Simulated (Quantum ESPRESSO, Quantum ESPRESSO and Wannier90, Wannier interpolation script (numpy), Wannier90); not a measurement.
## Pd: cost and accuracy of the Hall conductivities

Aim: repeat the whole chain for Pd with tighter settings, and see what each step buys.

Calculated with Quantum ESPRESSO and Wannier90; PBE, plane waves, spinors with spin–orbit coupling; Wannier interpolation.

In doubt: a PseudoDojo file used here is known to give poor structures and forces, which bears on pressures, cells, forces and phonons.

## Step 1: Starting point

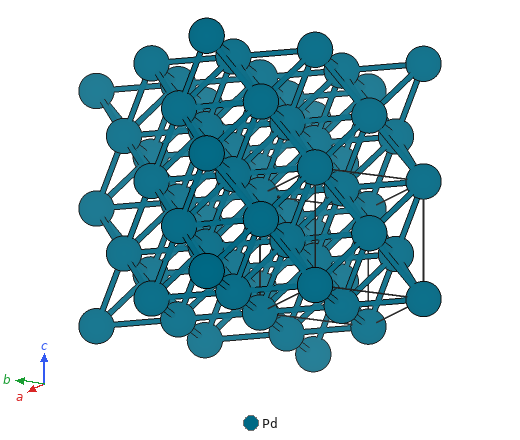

Start, viewed from a free direction; palladium blue. 2×2×2 cells are drawn. This picture shows the conventional cell, with its axes. Some periodic images of atoms are drawn too.

The cell is taken from the Crystallography Open Database. 

## Step 2: SCF on spinors, Quantum ESPRESSO

A spin Hall current needs spin–orbit coupling here, so the states are spinors from the start. The run fixes the density and the energy scale for the windows of the Wannier step.

Input file scf.in:

```
&control
  calculation = 'scf', prefix = 'w', outdir = './tmp', pseudo_dir = './pseudo'
/
&system
  ibrav = 0, nat = 1, ntyp = 1
  ecutwfc = 62
  occupations = 'smearing', smearing = 'fd', degauss = 0.003675
  nbnd = 29
  noncolin = .true., lspinorb = .true.
/
&electrons
  conv_thr = 1e-09, mixing_beta = 0.4, mixing_mode = 'plain', electron_maxstep = 100
/
CELL_PARAMETERS angstrom
 0.00000000 1.94650000 1.94650000
 1.94650000 0.00000000 1.94650000
 1.94650000 1.94650000 0.00000000
ATOMIC_SPECIES
 Pd 1.0 Pd.upf
ATOMIC_POSITIONS crystal
 Pd 0.00000000 0.00000000 0.00000000
K_POINTS automatic
 7 7 7 0 0 0
```

Launch:

```console
> OMP_NUM_THREADS=1 mpirun -n 4 pw.x -nk 4 -in scf.in > scf.out
```

Log:

```text
[excerpt: banner, timings and solver notes left out]
Program PWSCF v.7.5 starts
     bravais-lattice index     =            0
     lattice parameter (alat)  =       5.2020  a.u.
     unit-cell volume          =      99.5382 (a.u.)^3
     number of atoms/cell      =            1
     number of atomic types    =            1
     number of electrons       =        18.00
     number of Kohn-Sham states=           29
[...]
Called by electrons:
     Called by c_bands:
     Called by *egterg:
     Called by h_psi:
                                        0.00s GPU  (     181 calls)
     General routines
     Parallel routines
=------------------------------------------------------------------------------=
   JOB DONE.
=------------------------------------------------------------------------------=
=------------------------------------------------------------------------------=
   JOB DONE.
=------------------------------------------------------------------------------=
[key lines of the parts left out:]
!    total energy              =    -270.94880278 Ry
the Fermi energy is    19.9113 ev
convergence has been achieved in  10 iterations
```

The job ended after 5.3 s (4 MPI ranks of Arm Neoverse V1, shared host; 21 s of CPU time).

Numbers from this step:

```yaml
fermi_energy: 19.91 eV
```

The run, held to time reversal, converged; its Fermi energy lies at 19.91 eV on this program's zero.

## Step 3: States on the Wannier mesh

This interface needs every point of a uniform mesh, without symmetry, and many empty states for the outer window.

Input file nscf.in:

```
&control
  calculation = 'nscf', prefix = 'w', outdir = './tmp', pseudo_dir = './pseudo', verbosity = 'low'
/
&system
  ibrav = 0, nat = 1, ntyp = 1
  ecutwfc = 62
  occupations = 'smearing', smearing = 'fd', degauss = 0.003675
  nbnd = 46
  noncolin = .true., lspinorb = .true.
  nosym = .true., noinv = .true.
/
&electrons
  conv_thr = 1e-09, mixing_beta = 0.4, mixing_mode = 'plain', electron_maxstep = 100, diago_full_acc = .true.
/
CELL_PARAMETERS angstrom
 0.00000000 1.94650000 1.94650000
 1.94650000 0.00000000 1.94650000
 1.94650000 1.94650000 0.00000000
ATOMIC_SPECIES
 Pd 1.0 Pd.upf
ATOMIC_POSITIONS crystal
 Pd 0.00000000 0.00000000 0.00000000
K_POINTS crystal
125
 0.0000000000 0.0000000000 0.0000000000 0.00800000
 0.0000000000 0.0000000000 0.2000000000 0.00800000
 0.0000000000 0.0000000000 0.4000000000 0.00800000
 ... (the rest of the uniform mesh)
```

Launch:

```console
> OMP_NUM_THREADS=1 mpirun -n 4 pw.x -nk 4 -in nscf.in > nscf.out
```

Log:

```text
[excerpt: banner, timings and solver notes left out]
[banner, memory and clock lines left out]
     bravais-lattice index     =            0
     lattice parameter (alat)  =       5.2020  a.u.
     unit-cell volume          =      99.5382 (a.u.)^3
     number of atoms/cell      =            1
     number of atomic types    =            1
     number of electrons       =        18.00
     number of Kohn-Sham states=           46
     kinetic-energy cutoff     =      62.0000  Ry
     charge density cutoff     =     248.0000  Ry
[...]
Dense  grid:     6567 G-vectors     FFT dimensions: (  27,  27,  27)
     The potential is recalculated from file :
     ./tmp/w.save/charge-density
     Starting wfcs are   18 randomized atomic wfcs +   28 random wfcs
     Band Structure Calculation
     End of band structure calculation
     Number of k-points >= 100: set verbosity='high' to print the bands.
     the Fermi energy is    19.8369 ev
     (compare with:    19.9113 eV, computed in scf)
     XML data file, pseudopotentials, collected wavefunctions
                                        0.00s GPU  (     870 calls)
                                        0.00s GPU  (     870 calls)
```

The job ended after 31 s (4 MPI ranks).

## Step 4: Overlaps, projections and spin matrices

Overlaps between neighbouring points give spreads and the position operator; the spin matrices serve the spin current.

Input file pw2wan.in:

```
&inputpp
  outdir = './tmp', prefix = 'w', seedname = 'w'
  write_mmn = .true., write_amn = .true., write_spn = .true., spn_formatted = .true.
/
```

Launch:

```console
> OMP_NUM_THREADS=1 mpirun -n 4 pw2wannier90.x -in pw2wan.in > pw2wannier90.out
```

Log:

```text
[excerpt: banner, timings and solver notes left out]
[banner, memory and clock lines left out]
     Reading nscf_save data
     ./tmp/w.save/
     IMPORTANT: XC functional enforced from input :
     Exchange-correlation= PBE
                           (   1   4   3   4   0   0   0)
     Any further DFT definition will be discarded
     Please, verify this is what you really want
     Reading collected, re-writing distributed wavefunctions
      Spin CASE ( non-collinear )
  Wannier mode is: standalone
  -----------------
  *** Reading nnkp
  -----------------
[...]
0.000000    0.000000    0.000000  1  1  1    1.000000
[... cut ...]
  *** Compute  A projections
  Number of local k points =      125
  AMN calculated
  ---------------
  *** Compute  M
  ---------------
  Number of local k points =      125
  MMN calculated
  ------------------
  *** Compute  Spin
  ------------------
  Number of local k points =      125
  SPIN calculated
  *** Orbital terms are not computed
  *** SHC terms are not computed
  ----------------
  *** Write bands
  ----------------
  *** Plot info is not printed
  *** Parity info is not printed
  ------------
  *** Stop pp
  ------------
     Internal routines:
     Internal routines:
```

Elapsed: 11 s, on 4 MPI ranks.

## Step 5: Wannier90

The subspace is chosen for smoothness across the zone with the frozen states kept; with no localisation steps the functions are the projections of the trial orbitals on that subspace.

Input file w.win:

```
num_wann = 18
num_bands = 38
exclude_bands = 1-8
dis_win_max = 59.97
dis_froz_max = 21.91
dis_num_iter = 100
dis_conv_tol = 1e-7
dis_mix_ratio = 0.8
num_iter = 0
conv_tol = 1e-6
conv_window = 4
num_print_cycles = 50
guiding_centres = true
spinors = true
spn_formatted = true
write_u_matrices = true
begin projections
f=0.000000,0.000000,0.000000:s;p;d
end projections
begin unit_cell_cart
ang
 0.00000000 1.94650000 1.94650000
 1.94650000 0.00000000 1.94650000
 1.94650000 1.94650000 0.00000000
end unit_cell_cart
begin atoms_frac
Pd 0.00000000 0.00000000 0.00000000
end atoms_frac
mp_grid = 5 5 5
begin kpoints
 0.0000000000 0.0000000000 0.0000000000
 0.0000000000 0.0000000000 0.2000000000
 0.0000000000 0.0000000000 0.4000000000
 ... (the rest of the uniform mesh)
end kpoints
```

Launch:

```console
> OMP_NUM_THREADS=1 mpirun -n 4 wannier90.x w > wannier90.out
```

Log:

```text
[excerpt: banners, tables of k-points and intermediate centres left out]
                                    SYSTEM
                                    ------
                              Lattice Vectors (Ang)
                    a_1     0.000000   1.946500   1.946500
                    a_2     1.946500   0.000000   1.946500
                    a_3     1.946500   1.946500   0.000000
                   Unit Cell Volume:      14.75004  (Ang^3)
                        Reciprocal-Space Vectors (Ang^-1)
                    b_1    -1.613970   1.613970   1.613970
[...]
 All done: wannier90 exiting
```

Read from the output:

```
gauge-invariant spread : 13.14 Å²
diagonal spread        : 3.47e-4 Å²
off-diagonal spread    : 9.849 Å²
total spread           : 22.99 Å²
```

Interpolated by postw90 (geninterp) along a path through the zone, the model misses the run's bands near the Fermi energy by 31 meV r.m.s. (300 meV at most).

## Step 6: Berry-phase sums

The spin Berry curvature peaks sharply where spin–orbit coupling splits states near the Fermi energy, so the sum is repeated on finer meshes, and a temperature smooths the occupation step.

A script takes Wannier90's subspace and gauge as they are, with no iterations of its own, and reads the exact spin matrices. Pairs of states closer than 0.02 eV are damped in the spin and orbital sums (the key broadening serves the optics alone). Meshes are rounded to multiples of the Wannier mesh, and the results are averaged over the point group, which imposes its zeros and equalities. The key l_leaves_out drops the listed p shells from the orbital operator. 

Input file berry.in:

```
seed = w
model = wannier90
reduce_mesh = true
fermi_energy = 19.91130
temperature = 300
threads = 4
electrons = 10
meshes = 45 45 45  95 95 95  140 140 140
outer_window = 12.48 59.97
frozen_window = 12.48 21.91
l_leaves_out = 2  # p shells of the metals
broadening = 0.1
```

Launch:

```console
> python berry.py berry.in
```

Log:

```text
Wannier interpolation of Berry-phase quantities

 bands 38, functions 18, k-points 125 (5 5 5), neighbours 8
 states in the outer window: 30 to 34; frozen: 10 to 12
 subspace: Omega_I = 13.1401 A^2 [...]; least singular value of the projections 1.69e-01; [...]; share on the trial orbitals 0.9948
 total spread 22.9893 A^2
   n      centre (A)                     spread (A^2)
   1    0.0000    0.0000    0.0000     1.8875
   2    0.0000    0.0000    0.0000     1.8875
   3    0.0000    0.0000    0.0000     2.0502
   4    0.0000    0.0000    0.0000     2.0502
   5    0.0000    0.0000    0.0000     2.0502
   6    0.0000    0.0000    0.0000     2.0502
[...]
sums are averaged over 96 operations of the point group (48 with time reversal)
 Fermi level of the model for 10 electrons at 300 K: 19.8799 eV (-31 meV from the typed one)
 model ready after 3 s

 anomalous Hall conductivity at the Fermi level (S/cm)
   mesh            T = 0: yz          zx          xy    |  T: yz          zx          xy       seconds   points summed
   45   45   45          0.0         0.0         0.0  |         0.0         0.0         0.0      12.3     91125
   95   95   95          0.0         0.0         0.0  |         0.0         0.0         0.0       3.8     27500
  140  140  140          0.0         0.0         0.0  |         0.0         0.0         0.0      10.5     78000
 mesh 45 45 45: spin Hall z:xy x:yz y:zx    1240.1    1240.1    1240.1; orbital     421.9     421.9     421.9; Nernst   0.000   0.000   0.000
 mesh 95 95 95: spin Hall z:xy x:yz y:zx    1231.5    1231.5    1231.5; orbital     416.7     416.7     416.7; Nernst   0.000   0.000   0.000
 mesh 140 140 140: spin Hall z:xy x:yz y:zx    1230.9    1230.9    1230.9; orbital     416.4     416.4     416.4; Nernst   0.000   0.000   0.000
 largest part removed by the averaging on the shifted mesh 45 45 45 (noise of model and mesh): ahc 0, shc 5, ohc 13

 at the Fermi level, T = 300 K: states below 10.000, density of states 2.557 /eV a cell
[...]
plasma energies xx yy zz (eV):    7.430    7.430    7.430
[...]
spin Hall conductivity ((hbar/e) S/cm); rows current, columns field
   x         0.0        0.0        0.0
             0.0        0.0     1230.9
             0.0    -1230.9        0.0
   y         0.0        0.0    -1230.9
             0.0        0.0        0.0
          1230.9        0.0        0.0
   z         0.0     1230.9        0.0
         -1230.9        0.0        0.0
             0.0        0.0        0.0
 orbital (atom-centred) Hall conductivity ((hbar/e) S/cm); rows current, columns field
   x         0.0        0.0        0.0
             0.0        0.0      416.4
             0.0     -416.4        0.0
   y         0.0        0.0     -416.4
             0.0        0.0        0.0
           416.4        0.0        0.0
   z         0.0      416.4        0.0
          -416.4        0.0        0.0
             0.0        0.0        0.0
[...]
done after 30 s
```

The job ended after 30 s (4 threads; peak memory 0.19 GiB).

Counting electrons on the dense mesh moves the Fermi energy by -31 meV from the typed one; the mesh and smearing of the self-consistent run and the miss of the model all enter. All sums of the script use the moved value.

The model follows the run's bands within 1.5 eV of the Fermi energy to 31 meV r.m.s. and 300 meV at worst, inside the 50 and 400 meV that were set as limits.

On the meshes from coarse to fine the spin Hall component z:xy at 300 K reads 1240, 1232 and 1231 (hbar/e) S/cm. The last step changes it by under 1 %, so at the Fermi energy the sum has settled for this model.

T = 300 K, mesh [140, 140, 140]. Spin Hall conductivity, z:xy = x:yz = y:zx against shift of the Fermi energy, zero at the neutral filling:

```
shift of the Fermi energy (eV)  spin Hall conductivity, z:xy = x:yz = y:zx ((hbar/e) S/cm)
                         -1.50                                                        -137
                         -1.25                                                        -230
                         -1.00                                                         227
                         -0.75                                                         622
                         -0.50                                                        1252
                         -0.25                                                        1818
                          0.00                                                        1231
                          0.25                                                         623
                          0.50                                                         324
                          0.75                                                         250
                          1.00                                                         204
                          1.25                                                         170
                          1.50                                                         144
```

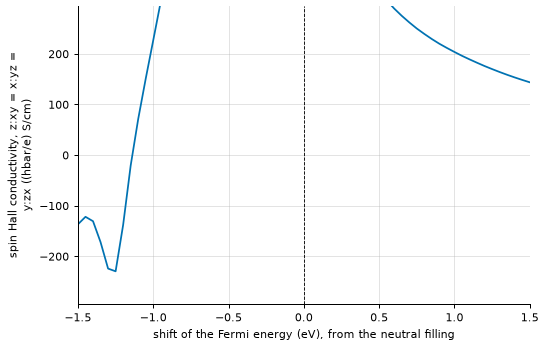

Spin Hall conductivity, z:xy = x:yz = y:zx, plotted against shift of the Fermi energy.

## Step 7: SCF on spinors, Quantum ESPRESSO

The chain is run anew with the cutoff, the self-consistent mesh, the Wannier mesh and the top of the frozen window raised together, so their effects aren't told apart.

Edit scf.in of step 2 so:

```diff
@@ -5,3 +5,3 @@
   ibrav = 0, nat = 1, ntyp = 1
-  ecutwfc = 62
+  ecutwfc = 70
   occupations = 'smearing', smearing = 'fd', degauss = 0.003675
@@ -22,2 +22,2 @@
 K_POINTS automatic
- 7 7 7 0 0 0
+ 9 9 9 0 0 0
```

Launch:

```console
> OMP_NUM_THREADS=1 mpirun -n 4 pw.x -nk 4 -in scf.in > scf.out
```

Log:

```text
[excerpt: banner, timings and solver notes left out]
[banner, memory and clock lines left out]
     bravais-lattice index     =            0
     lattice parameter (alat)  =       5.2020  a.u.
     unit-cell volume          =      99.5382 (a.u.)^3
     number of atoms/cell      =            1
     number of atomic types    =            1
     number of electrons       =        18.00
     number of Kohn-Sham states=           29
[...]
The total energy is F=E-TS. E is the sum of the following terms:
     one-electron contribution =     -78.29233146 Ry
     hartree contribution      =      51.61817016 Ry
     xc contribution           =     -42.35744957 Ry
     ewald contribution        =    -201.92403443 Ry
     convergence has been achieved in   9 iterations
     XML data file, charge density, pseudopotentials, collected wavefunctions
                                        0.00s GPU  (     316 calls)
                                        0.00s GPU  (     316 calls)
[key lines of the parts left out:]
!    total energy              =    -270.95698578 Ry
the Fermi energy is    19.7953 ev
```

Elapsed: 8.6 s, on 4 MPI ranks.

This step gave:

```
Fermi energy : 19.80 eV
```

The run, held to time reversal, converged; its Fermi energy lies at 19.80 eV on this program's zero.

Against the run before, the free energy moves by -111 meV an atom.

## Step 8: Wannier90

Wannier90 is run for this member, with no localisation steps.

Edit w.win of step 5 so:

```diff
@@ -3,4 +3,4 @@
 exclude_bands = 1-8
-dis_win_max = 59.97
-dis_froz_max = 21.91
+dis_win_max = 59.94
+dis_froz_max = 22.8
 dis_num_iter = 100
@@ -28,7 +28,7 @@
 end atoms_frac
-mp_grid = 5 5 5
+mp_grid = 6 6 6
 begin kpoints
  0.0000000000 0.0000000000 0.0000000000
- 0.0000000000 0.0000000000 0.2000000000
- 0.0000000000 0.0000000000 0.4000000000
+ 0.0000000000 0.0000000000 0.1666666667
+ 0.0000000000 0.0000000000 0.3333333333
  ... (the rest of the uniform mesh)
```

Launch:

```console
> OMP_NUM_THREADS=1 mpirun -n 4 wannier90.x w > wannier90.out
```

Log:

```text
[excerpt: banners, tables of k-points and intermediate centres left out]
                                    SYSTEM
                                    ------
                              Lattice Vectors (Ang)
                    a_1     0.000000   1.946500   1.946500
                    a_2     1.946500   0.000000   1.946500
                    a_3     1.946500   1.946500   0.000000
                   Unit Cell Volume:      14.75004  (Ang^3)
                        Reciprocal-Space Vectors (Ang^-1)
                    b_1    -1.613970   1.613970   1.613970
[...]
 All done: wannier90 exiting
```

This step gave:

- gauge-invariant spread: 13.86 Å²
- diagonal spread: 7.20e-4 Å²
- off-diagonal spread: 10.66 Å²
- total spread: 24.52 Å²

Interpolated by postw90 (geninterp) along a path through the zone, the model misses the run's bands near the Fermi energy by 15 meV r.m.s. (87 meV at most).

[end of part 1 of 2]

[Logs and program files are shortened in this print: banners, set-up blocks, solver, clock and traceback lines can be left out without a mark of their own.]

[Logs are printed without paths, hosts, clocks, repeated set-up lines and the standing remarks that a program may print on its own settings, such as how far it seeks lower states.]

[Hosts, paths, dates, database ids (printed as entryN), source tags and the programs' standing remarks are cut or masked in the printed files.]

[Where a cell is said to come from a database of computed structures, the database is the Materials Project.]

[Lattice constants of own cells that a recipe calls measured were typed without a cited source.]
